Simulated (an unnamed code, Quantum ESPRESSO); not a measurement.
# Bands by layer and vacuum level of monolayer LaI2, part 4 of 4

Wanted: the bands by layer, the work function or ionisation potential, and valence spectra of monolayer LaI2. Spin–orbit coupling is left out of the bands unless a step names it.

The unnamed code and Quantum ESPRESSO 7.5; DFT, LDA+U, plane-wave PAW, default files, scalar-relativistic (the session's first sound run).

So far, work function, upper face (eV): step 3 (relaxing the atoms) 4.01; step 4 (layer-resolved bands, DOS and potential) 4.13.

### 5. With PBEsol

This step: DFT, PBEsol+U, plane-wave PAW, default files, scalar-relativistic (unnamed code).

The run is repeated with PBEsol on the same cell, to see how much the levels hang on the functional.

Input file input.yaml:

```yaml
crystal:
  lattice:
    - [3.8267516693, 0.0, 0.0]
    - [0.0, 3.8267516693, 0.0]
    - [0.0, 0.0, 18.7719]
  atoms:
    - { symbol: I, position: [0.0, 0.0, 0.5996962727], spin: 0.3 }
    - { symbol: La, position: [0.5, 0.5, 0.5] }
    - { symbol: I, position: [0.0, 0.0, 0.4003037273], spin: 0.3 }
magnetization:
  spin_polarized: true
kpoints:
  mp_grid: { grid: [8, 8, 1] }
scf:
  occupations: { method: fermi_dirac, width: 0.02 }
  n_extra_bands: 8
hamiltonian:
  xc: pbesol
  pseudopotentials: { kind: paw }
  hubbard: [{ species: La, l: f, u_eff: 6 }]
output:
  forces: true
  write_potential: true
  volumetric_format: []
  eigenstates:
    kpoints:
      - [0.5, 0.5, 0.0]
      - [0.475, 0.475, 0.0]
      - [0.45, 0.45, 0.0]
      - [0.425, 0.425, 0.0]
      - [0.4, 0.4, 0.0]
      - [0.375, 0.375, 0.0]
      # [... 40 more points ...]
      - [0.5, 0.42857143, 0.0]
      - [0.5, 0.46428571, 0.0]
    e_range: [-8.0, 6.0]
    unfold:
      supercell_matrix: [[1, 0, 0], [0, 1, 0], [0, 0, 1]]
      layers:
        axis: 3
        edges: [0.187219, 0.425228, 0.468037, 0.531963, 0.574772, 0.81278]
```

On the command line:

```console
$ dft run input.yaml --threads 4 --pin off --max-ram 12288MiB --backend cpu --events-out ev --progress --plain --runs-dir out
```

Numbers of over 12 decimals in the logs are rounded to 6 here.

The program printed:

```text
[...]
Crystal: 3 atoms, lattice volume = 274.896 Å³
Basis set: ecut = 420 eV, 5327 PW (Γ), exchange–correlation on 54×54×256 points (8 copies of the dense FFT grid, shifted against one another)
Bands: 31, of which v1, the nominal top of the filled ones, is band 23 counted from 1 (22 counted from 0)
Symmetry: 16 space group operations
[...]
k-points: 15 of 64
[...]
Starting moments: Σ|m| = 0.6 μB on 2 of 3 sites
[...]
SCF iter   1: F=—  HF=-21030.283074 eV  |F-HF|=—  |Δ(HF+E_count)|=         —  Δρ=7.09e-3 (↑7.09e-3 ↓6.68e-3)  dr2=2.02e0  dr2_m=1.50e-2  M=0.100 μB ∫|m|=0.107 μB  β_m=0.30  ethr=3.10e-3  ⟨swp⟩=8.3  Hψ=4883  notcnv=0
[...]
SCF iter  16: F=-21029.801744 eV  HF=-21029.801744 eV  |F-HF|=3.64e-11  |Δ(HF+E_count)|=  7.17e-10  Δρ=8.42e-8 (↑8.42e-8 ↓6.96e-8)  dr2=1.66e-11  dr2_m=1.20e-11  M=-0.000 μB ∫|m|=0.000 μB  ethr=1.00e-12  ⟨swp⟩=6.0  Hψ=4917  notcnv=0
SCF 1 converged in 16 iterations: F = -21029.801744 eV  dr2 = 1.66e-11
[...]
SCF converged after 16 iterations
Magnetization: -0.0000 μB (22.5000 up, 22.5000 down)
Absolute magnetization: 0.0000 μB (∫|ρ↑−ρ↓|, with the PAW one-centre terms)
[...]
Per-site moments (μB) at R_I (Å): [(-6.566196325146953e-7, 1.357149), (-6.165176470055014e-6, 1.357149), (-6.566196324268137e-7, 1.357149)]
Free energy (F): -21029.801744 eV
[...]
Internal energy: -21029.799059 eV  (E = F + TS)
E sigma→0 (E₀):  -21029.800402 eV
Entropy (-TS):   -0.002686 eV (-0.895 meV/atom)
Fermi energy:    1.419905 eV
[...]
--- Forces (eV/Å), atoms counted from 1 ---
  atom   1  I      0.00000000     0.00000000     0.22621861
  atom   2  La     0.00000000     0.00000000     0.00000000
  atom   3  I      0.00000000     0.00000000    -0.22621861
  max |Σ_I F_I| component: 1.26e-29 eV/Å
--- Band table (eV; the first three rows and the last of 30) ---
  k-point 0 ↑: bands = [... 19 lower, -1.5383, -1.0556, -1.0556, 0.0421, 2.1406, 3.9441, 4.5712, 4.5753, ... 4 higher]
  k-point 1 ↑: bands = [... 19 lower, -1.5510, -1.4405, -1.1289, 0.5004, 2.3287, 4.2172, 4.3659, 4.3802, ... 4 higher]
  k-point 2 ↑: bands = [... 19 lower, -1.6512, -1.3158, -1.1772, 1.0520, 2.8972, 3.6054, 4.1767, 4.2804, ... 4 higher]
  k-point 14 ↓: bands = [... 19 lower, -3.0968, -3.0968, -1.0707, 2.0672, 4.2538, 4.2538, 4.8402, 4.9549, ... 4 higher]
Occupation matrices written to <dir>
```

It took 18 s on 4 threads of Arm Neoverse V2, shared host; peak memory 0.91 GiB.

This step gave:

```yaml
free_energy: -21029.8017 eV
energy_at_zero_smearing: -21029.8004 eV
smearing_term_ts: 0.002686 eV
fermi_energy: 1.420 eV
work_function_upper_face: 3.941 eV
work_function_lower_face: 3.941 eV
```

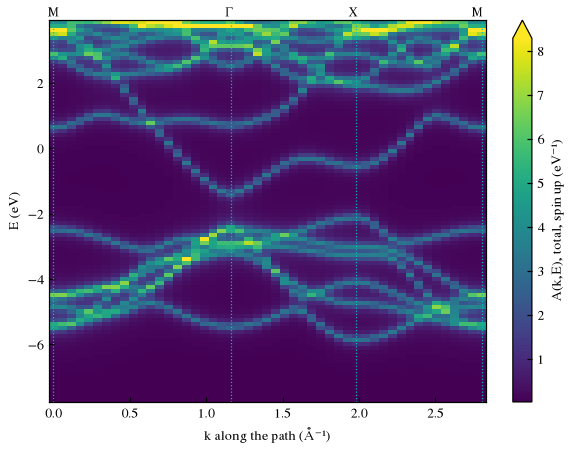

A(k,E), total, spin up over k along the path and E. Zero: Fermi level.

Peaks of A(k,E) at the labelled points: for each region the eleven nearest the zero at most, each over 6 % of that point's highest, and the highest may be left out; weight and spread sum the levels within three half widths or 0.3 eV, so near peaks share levels. Peaks of the spectral function, the first 40 of 74 rows:

| point | weight on | E (eV) | A (1/eV) | weight near the peak | rms spread of levels (eV) |
| --- | --- | --- | --- | --- | --- |
| M | total | -5.42 | 13.09 | 4 | 0 |
| M | total | -4.84 | 7.842 | 2 | 0 |
| M | total | -4.52 | 13.45 | 4 | 0 |
| M | total | -2.5 | 6.39 | 2 | 0 |
| M | total | 0.64 | 6.417 | 2 | 0 |
| M | total | 2.84 | 13.31 | 4 | 0 |
| M | total | 3.62 | 18.44 | 8 | 0.089 |
| M | top | -5.42 | 4.232 | 1.297 | 0 |
| M | top | -4.84 | 2.027 | 0.47 | 0 |
| M | top | -4.52 | 4.892 | 1.48 | 0 |
| M | top | -2.5 | 1.922 | 0.602 | 0 |
| M | top | 0.64 | 1.881 | 0.589 | 0 |
| M | top | 2.84 | 2.732 | 0.828 | 0 |
| M | top | 3.44 | 3.147 | 1.197 | 0.064 |
| M | middle | -4.84 | 1.875 | 0.562 | 0 |
| M | middle | -4.52 | 0.955 | 0.248 | 0 |
| M | middle | 2.84 | 3.004 | 0.842 | 0 |
| M | middle | 3.64 | 12.74 | 4.415 | 0.06 |
| Γ | total | -5.44 | 6.425 | 2 | 0 |
| Γ | total | -3.2 | 8.505 | 6 | 0.115 |
| Γ | total | -2.96 | 14.22 | 6 | 0.115 |
| Γ | total | -2.48 | 13.44 | 4 | 0 |
| Γ | total | -1.38 | 6.577 | 2 | 0 |
| Γ | total | 0.72 | 6.477 | 2 | 0 |
| Γ | total | 2.52 | 6.883 | 2 | 0 |
| Γ | total | 3.16 | 13.77 | 4 | 0.002 |
| Γ | total | 3.54 | 10.14 | 8 | 0.105 |
| Γ | total | 3.78 | 20.3 | 8 | 0.105 |
| Γ | top | -5.44 | 1.481 | 0.46 | 0 |
| Γ | top | -3.18 | 2.661 | 1.952 | 0.113 |
| Γ | top | -2.96 | 4.754 | 1.952 | 0.113 |
| Γ | top | -2.48 | 4.865 | 1.461 | 0 |
| Γ | top | -1.38 | 0.334 | 0.083 | 0 |
| Γ | top | 0.72 | 1.503 | 0.466 | 0 |
| Γ | top | 2.52 | 2.188 | 0.672 | 0 |
| Γ | top | 3.16 | 1.016 | 0.25 | 0.002 |
| Γ | top | 3.54 | 2.479 | 0.802 | 0.059 |
| Γ | middle | -5.44 | 1.724 | 0.539 | 0 |
| Γ | middle | -1.38 | 3.867 | 1.208 | 0 |
| Γ | middle | 0.72 | 1.524 | 0.465 | 0 |

From the Fermi level. The planar mean, electrostatic potential by z:

| z (Å) | planar mean, electrostatic potential (eV) |
| --- | --- |
| 0 | 3.94 |
| 2 | 3.94 |
| 4 | 3.94 |
| 6 | 3.33 |
| 8 | -4.68 |
| 10 | -7.76 |
| 12 | -1.35 |
| 14 | 3.93 |
| 16 | 3.94 |
| 18 | 3.94 |

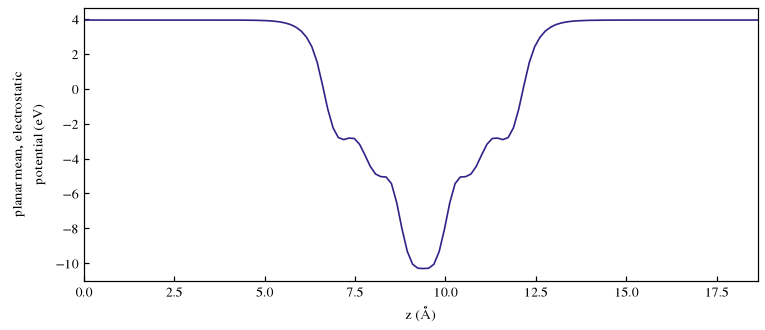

Planar mean, electrostatic potential against z.

Levels are drawn here with a half width of 0.1 eV, so heights of A(k,E) don't compare between steps with other widths.

The two runs compared:

| quantity | this run | base run | difference |
| --- | --- | --- | --- |
| work function, upper face (eV) | 3.9409 | 4.1298 | -0.189 |
| work function, lower face (eV) | 3.9409 | 4.1298 | -0.189 |

The two runs differ clearly in the work function, upper face: 3.94 eV against 4.13 eV.

No moment survives the cycle: this start ends non-magnetic.

### 6. The same cell in Quantum ESPRESSO

This step: DFT, LDA+U, plane waves, ultrasoft GBRV pseudopotentials, scalar-relativistic (Quantum ESPRESSO 7.5).

The main run's cell is run in Quantum ESPRESSO, with other potentials, to see which digits hang on the program.

Input file scf.in:

```
&control
  calculation = 'scf'
  prefix = 'pes'
  outdir = './tmp'
  pseudo_dir = './pp'
  tprnfor = .true.
/
&system
  ibrav = 0
  nat = 3
  ntyp = 2
  ecutwfc = 40.0
  ecutrho = 200.0
  occupations = 'smearing'
  nbnd = 21
  smearing = 'fd'
  degauss = 0.00147
  nspin = 2
  starting_magnetization(1) = 0.043
/
&electrons
  conv_thr = 1.8e-08
  mixing_beta = 0.3
  electron_maxstep = 120
  mixing_mode = 'local-TF'
/
ATOMIC_SPECIES
I 126.9045 i_lda_v1.uspp.F.UPF
La 138.9055 la_lda_v1.uspp.F.UPF
CELL_PARAMETERS angstrom
 3.826751669 -0.000000000 0.000000000
 -0.000000000 3.826751669 0.000000000
 0.000000000 0.000000000 18.771900000
ATOMIC_POSITIONS crystal
I -0.000000000 0.000000000 0.599696273
La 0.500000000 0.500000000 0.500000000
I -0.000000000 0.000000000 0.400303727
K_POINTS automatic
8 8 1 0 0 0
HUBBARD (ortho-atomic)
U La-4f 6
```

On the command line:

```console
$ OMP_NUM_THREADS=1 mpirun -n 4 pw.x -nk 4 -in scf.in > scf.out
```

The program printed:

```text
Program PWSCF v.7.5 starts

     This program is part of the open-source Quantum ESPRESSO suite
     for quantum simulation of materials; please cite
         "P. Giannozzi et al., J. Phys.:Condens. Matter 21 395502 (2009);
         "P. Giannozzi et al., J. Phys.:Condens. Matter 29 465901 (2017);
         "P. Giannozzi et al., J. Chem. Phys. 152 154105 (2020);
          URL
     in publications or presentations arising from this work. More details at

     Parallel version (MPI & OpenMP), running on       4 processor cores
     Number of MPI processes:                 4
     Threads/MPI process:                     1

     MPI processes distributed on     1 nodes
     173080 MiB available memory on the printing compute node when the environment starts

     Current dimensions of program PWSCF are:
     Max number of different atomic species (ntypx) = 10
     Max number of k-points (npk) =  40000
     Max angular momentum in pseudopotentials (lmaxx) =  4
     Message from routine setup:
     using ibrav=0 with symmetry is DISCOURAGED, use correct ibrav instead

 %%%%%%%%%%%%%%%%%%%%%%%%%%%%%%%%%%%%%%%%%%%%%%%%%%%%%%%%%%%%%%%%%%%%%%%%%%%%%%
     Error in routine offset_atom_wfc (1):
     Hubbard manifold with zero occupations is not allowed
 %%%%%%%%%%%%%%%%%%%%%%%%%%%%%%%%%%%%%%%%%%%%%%%%%%%%%%%%%%%%%%%%%%%%%%%%%%%%%%

     stopping ...
--------------------------------------------------------------------------
MPI_ABORT was invoked on rank 2 in communicator MPI_COMM_WORLD
  Errorcode: 1

NOTE: invoking MPI_ABORT causes Open MPI to kill all MPI processes.
You may or may not see output from other processes, depending on
exactly when Open MPI kills them.
--------------------------------------------------------------------------
--------------------------------------------------------------------------

"abort". This may have caused other processes in the application to be
terminated by signals sent by prterun (as reported here).
--------------------------------------------------------------------------
```

The run ended with an error.

The program's message: “Error in routine offset_atom_wfc (1): Hubbard manifold with zero occupations is not allowed”

### 7. What came out

```yaml
work_function: 4.13 eV
```

**Reading.** The Fermi level of monolayer LaI2 lies 4.13 eV below the vacuum. At 21.2 eV the valence spectrum has its highest listed peaks within 10.8 eV at 0.1 eV (La 5d), 0.3 eV (La 5d), 3.1 eV (I 5p), 4.5 eV (I 5p) and 4.8 eV (I 5p). At 1486.7 eV the valence spectrum has its highest listed peaks within 13 eV at 3.1 eV (I 5p), 4.5 eV (I 5p) and 4.8 eV (I 5p), and the deeper La 5p line at 17.4 eV is higher still (without the spin–orbit splitting that a measurement shows). The shell named is the one with most of the intensity, cross sections included, not always the one with most states there. With PBEsol, the work function moves from 4.13 to 3.94 eV. Small or evenly spaced maxima in the DOS and spectra can be ripples of the k-mesh. Spin–orbit coupling is left out, which matters for the heavy atoms here.

[Logs are printed without paths, hosts, clocks, repeated set-up lines and the standing remarks that a program may print on its own settings, such as how far it seeks lower states.]

[Hosts, paths, dates, database ids (printed as entryN), source tags and the programs' standing remarks are cut or masked in the printed files.]

[Maps of the electrostatic potential energy from the unnamed code leave out the sawtooth potential of an applied field or a dipole correction, so their vacuum need not be flat; work functions include it.]
